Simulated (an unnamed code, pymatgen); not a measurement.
# The cell of HfSiO₄ by three functionals, against the measured one

Hafnon (HfSiO₄) (space group I4₁/amd, No. 141), with a = 6.572 Å and c = 5.963 Å, as measured (American Mineralogist 67, 804 (1982)). The cell and the atoms were relaxed at zero pressure with three functionals in the unnamed code.

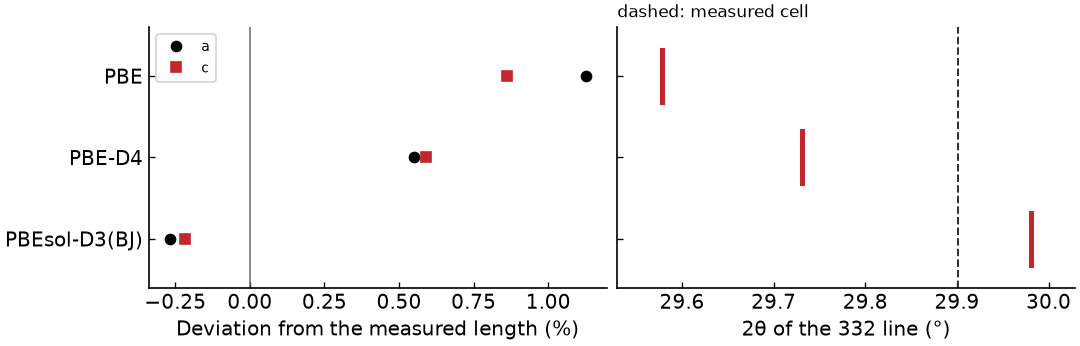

The volume deviates by −0.8 % with PBEsol-D3(BJ), the smallest cell, to +3.1 % with PBE, the largest. The dispersion correction in PBE-D4 makes the cell's volume 1.4 % smaller than with PBE alone. In a powder pattern that matters: with Mo Kα₁ radiation (0.7093 Å) the (332) line stands at 29.90° for the measured cell and between 29.58° and 29.98° for the computed ones. The computed cells leave out thermal expansion and zero-point motion, which usually make a real cell slightly larger; the temperature of the measurement isn't recorded.

| functional | a (Å) | c (Å) | volume (%) |
| --- | --- | --- | --- |
| measured | 6.572 | 5.963 |  |
| PBEsol-D3(BJ) | 6.555 | 5.950 | −0.8 |
| PBE-D4 | 6.609 | 5.998 | +1.7 |
| PBE | 6.646 | 6.015 | +3.1 |

Run times and hardware (HfSiO4), all on 4 threads of Arm Neoverse V1, shared host:

| program | run | level | atoms | k-mesh | cutoff | wall time |
| --- | --- | --- | --- | --- | --- | --- |
| pymatgen | X-ray powder pattern | – | – | – | – | 1.6 s |
| unnamed code | cell relaxation | PBE | 12 | 6×6×6 | 420 eV | 48 s |
| unnamed code | cell relaxation | PBEsol-D3(BJ) | 12 | 6×6×6 | 420 eV | 38 s |
| unnamed code | cell relaxation | PBE-D4 | 12 | 6×6×6 | 420 eV | 37 s |
